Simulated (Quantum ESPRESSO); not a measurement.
# Li2O (Fm-3m): a worked LO-TO splitting

Wanted: the LO mode of Li2O (Fm-3m) from the TO mode and the field response.

Program: Quantum ESPRESSO 7.5. Level of theory: DFT LDA, scalar-relativistic, plane waves, PseudoDojo norm-conserving pseudopotentials. Results are calculated unless marked as measured.

## 1. The relaxed structure

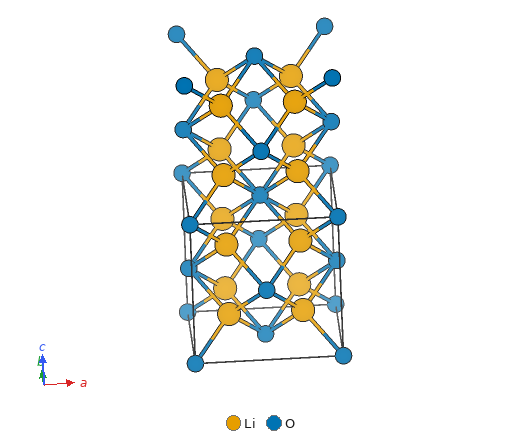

The cell as given, slightly off an axis (lithium orange, oxygen blue). 1×1×2 cells are drawn. This picture shows the conventional cell, with its axes. Some periodic images of atoms are drawn too.

Structure file:

```cif
data_structure
_symmetry_space_group_name_H-M 'Fm-3m'
_symmetry_Int_Tables_number 225
_cell_length_a 4.4911
_cell_length_b 4.4911
_cell_length_c 4.4911
_cell_angle_alpha 90.000
_cell_angle_beta 90.000
_cell_angle_gamma 90.000
_cell_volume 90.59
loop_
_atom_site_label
_atom_site_type_symbol
_atom_site_symmetry_multiplicity
_atom_site_Wyckoff_symbol
_atom_site_fract_x
_atom_site_fract_y
_atom_site_fract_z
_atom_site_occupancy
Li1 Li 8 c 0.75000 0.25000 0.75000 1
O1 O 4 a 0.00000 0.00000 0.00000 1
```

This is the cell after its relaxation at this level of theory, not the database cell from which that began.

## 2. What the response run gave

A linear-response run on the relaxed cell, with the response to an electric field; only its zone-centre results are used. Cutoff 84 Ry, k mesh 8×8×8.

What it wrote:

```text
[banners, grids, parts of the stress and lines that vanish by symmetry left out]
Program PHONON v.7.5
     Reading xml data from directory:

[...]
Exchange-correlation= PW
                           (   1   4   0   0   0   0   0)
[...]
kinetic-energy cut-off    =      84.0000  Ry
     charge density cut-off    =     336.0000  Ry
     convergence threshold     =      1.0E-18
[...]
Exchange-correlation= PW
                           (   1   4   0   0   0   0   0)
[...]
q = (   0.0000000   0.0000000   0.0000000 )
     49 Sym.Ops. (with q -> -q+G )
     G cutoff =  613.0302  (  16049 G-vectors)     FFT grid: ( 36, 36, 36)
     number of k points=    29
[...]
Mode symmetry, O_h (m-3m)  point group:
[...]
Dielectric constant
[...]
End of electric fields calculation
          Dielectric constant in cartesian axis
          (       2.896850575       0.000000000       0.000000000 )
          (       0.000000000       2.896850575      -0.000000000 )
          (       0.000000000      -0.000000000       2.896850575 )
          Effective charges (d Force / dE) in cartesian axis without acoustic sum rule applied (asr)
           atom    1  Li    Mean Z*:        0.88901
      Ex  (        0.88901       -0.00000       -0.00000 )
      Ey  (       -0.00000        0.88901        0.00000 )
      Ez  (       -0.00000        0.00000        0.88901 )
           atom    2  Li    Mean Z*:        0.88901
      Ex  (        0.88901       -0.00000        0.00000 )
      Ey  (       -0.00000        0.88901        0.00000 )
      Ez  (        0.00000        0.00000        0.88901 )
           atom    3  O     Mean Z*:       -1.77766
      Ex  (       -1.77766       -0.00000        0.00000 )
      Ey  (       -0.00000       -1.77766       -0.00000 )
      Ez  (        0.00000        0.00000       -1.77766 )
          Effective charges Sum: Mean:        0.00035
[...]
Effective charges (d Force / dE) in cartesian axis with asr applied:
           atom    1  Li    Mean Z*:        0.88889
[...]
atom    2  Li    Mean Z*:        0.88889
[...]
atom    3  O     Mean Z*:       -1.77778
[...]
Representation #   1 modes #   1   2   3
[...]
End of self-consistent calculation
     Convergence has been achieved
     Representation #   2 modes #   4   5   6
[...]
End of self-consistent calculation
     Convergence has been achieved
     Representation #   3 modes #   7   8   9
[...]
End of self-consistent calculation
     Convergence has been achieved
[...]
Dielectric constant in cartesian axis
          (       2.896850575       0.000000000       0.000000000 )
          (       0.000000000       2.896850575      -0.000000000 )
          (       0.000000000      -0.000000000       2.896850575 )
          Effective charges (d Force / dE) in cartesian axis without acoustic sum rule applied (asr)
           atom    1  Li    Mean Z*:        0.88901
      Ex  (        0.88901       -0.00000       -0.00000 )
      Ey  (       -0.00000        0.88901        0.00000 )
      Ez  (       -0.00000        0.00000        0.88901 )
           atom    2  Li    Mean Z*:        0.88901
      Ex  (        0.88901       -0.00000        0.00000 )
      Ey  (       -0.00000        0.88901        0.00000 )
      Ez  (        0.00000        0.00000        0.88901 )
           atom    3  O     Mean Z*:       -1.77766
      Ex  (       -1.77766       -0.00000        0.00000 )
      Ey  (       -0.00000       -1.77766       -0.00000 )
      Ez  (        0.00000        0.00000       -1.77766 )
          Effective charges Sum: Mean:        0.00035
[...]
Effective charges (d Force / dE) in cartesian axis with asr applied:
           atom    1  Li    Mean Z*:        0.88889
[...]
atom    2  Li    Mean Z*:        0.88889
[...]
atom    3  O     Mean Z*:       -1.77778
[...]
q = (    0.000000000   0.000000000   0.000000000 )
[...]
freq (    1) =       0.012366 [THz] =       0.412486 [cm-1]
     freq (    2) =       0.012366 [THz] =       0.412486 [cm-1]
     freq (    3) =       0.012366 [THz] =       0.412486 [cm-1]
     freq (    4) =      14.421218 [THz] =     481.040052 [cm-1]
     freq (    5) =      14.421218 [THz] =     481.040052 [cm-1]
     freq (    6) =      14.421218 [THz] =     481.040052 [cm-1]
     freq (    7) =      16.872694 [THz] =     562.812497 [cm-1]
     freq (    8) =      16.872694 [THz] =     562.812497 [cm-1]
     freq (    9) =      16.872694 [THz] =     562.812497 [cm-1]
[...]
Mode symmetry, O_h (m-3m)  point group:
     freq (   1-   3) =          0.4  [cm-1]   --> T_1u G_15  G_4- I
     freq (   4-   6) =        481.0  [cm-1]   --> T_1u G_15  G_4- I
     freq (   7-   9) =        562.8  [cm-1]   --> T_2g G_25' G_5+ R

   JOB DONE.
```

```csv
quantity,value
cell volume Ω (Å³),22.646
mass of Li (u),6.940
mass of O (u),15.999
"Born charge of Li, raw (e)",0.889
"Born charge of O, raw (e)",-1.778
ε∞,2.897
ω(TO) after the sum rule (cm⁻¹),481.0
```

## 3. The calculation

The charges must sum to zero over the cell; taking off their mean, 0.000 e, leaves Z* = -1.778 e on O. In the polar mode O moves against the two Li, so the reduced mass is μ = 16.00 × 13.88 / 29.88 = 7.432 u.

A longitudinal wave builds up a field that adds to the restoring force: ω(LO)² = ω(TO)² + 4π Z*² / (μ Ω ε∞), in Hartree atomic units. With μ = 13548 electron masses and Ω = 152.82 bohr³ the second term is 6.6217e-06 Ha², or 318964 cm⁻² (1 Ha = 219474.6 cm⁻¹).

So ω(LO) = √(231399 + 318964) = 741.9 cm⁻¹, and by the Lyddane-Sachs-Teller relation ε₀ = ε∞ (ω(LO)/ω(TO))² = 6.89.

## 4. Check against the program

The analysis program adds the same non-analytic term to the full matrix, here for q along (1 0 0).

What it wrote:

```text
[banners, grids, parts of the stress and lines that vanish by symmetry left out]
[banner, memory and clock lines left out]
Program DYNMAT v.7.5

     Reading Dynamical Matrix from file g.dyn
     ...Force constants read
     ...epsilon and Z* read

     Polarizability (A^3 units)
     multiply by 0.612639 for Clausius-Mossotti correction
         3.418379    0.000000    0.000000
         0.000000    3.418379   -0.000000
         0.000000   -0.000000    3.418379

     IR activities are in (D/A)^2/amu units

# mode   [cm-1]    [THz]      IR
    1     -0.00   -0.0000    0.0000
    2     -0.00   -0.0000    0.0000
[...]
8    562.80   16.8723    0.0000
    9    741.86   22.2404    9.8109

[end of the log left out, with the tail of the file of modes that dynmat.x writes under the same name]
```

ε₀ comes from the program's run without a direction of q.

```csv
quantity,by hand,program
ω(LO) (cm⁻¹),741.9,741.9
ε₀,6.89,6.89
```

## 5. What came out

| Property | Result |
| --- | --- |
| TO mode | 481.0 cm⁻¹ |
| LO mode | 741.9 cm⁻¹ |
| static dielectric constant | 6.890 |

**Reading.** The LO mode of Li2O (Fm-3m) lies at 742 cm⁻¹, 261 cm⁻¹ above the TO mode; the formula meets the program within 0.1 cm⁻¹, as it must for a cubic crystal with one polar mode. ω(LO)² − ω(TO)² goes with Z*²/ε∞: an error of 5 % in ε∞ would move the LO mode by 10.3 cm⁻¹, and semilocal functionals tend to overestimate ε∞. These are harmonic values at zero temperature, at the volume of this functional, for the structure held cubic; stability elsewhere in the zone is no part of this calculation.

Wall times in the study that this comes from, which may hold more runs than are used here (LDA, Li2O, 3 atoms, k-mesh 8×8×8, cutoff 84 Ry), on shared hosts:

| program | run | hardware | runs | wall time |
| --- | --- | --- | --- | --- |
| Quantum ESPRESSO's pw.x | SCF | 4 MPI ranks of Arm Neoverse V1 | 1 | 3.8 s |
| Quantum ESPRESSO's ph.x | phonons by linear response | 4 MPI ranks of Arm Neoverse V1 | 1 | 55 s |
| Quantum ESPRESSO's dynmat.x | zone-centre modes, IR and Raman | 1 thread of Arm Neoverse V1 | 2 | 0.46 s each |

Each time is that of one step. Some steps read the files of earlier runs, which need not all be listed here.

[Host names and launcher messages were left out of these logs when they were recorded.]

[Logs are printed without paths, hosts, clocks, repeated set-up lines and the standing remarks that a program may print on its own settings, such as how far it seeks lower states.]

[Hosts, paths, dates, database ids (printed as entryN), source tags and the programs' standing remarks are cut or masked in the printed files.]
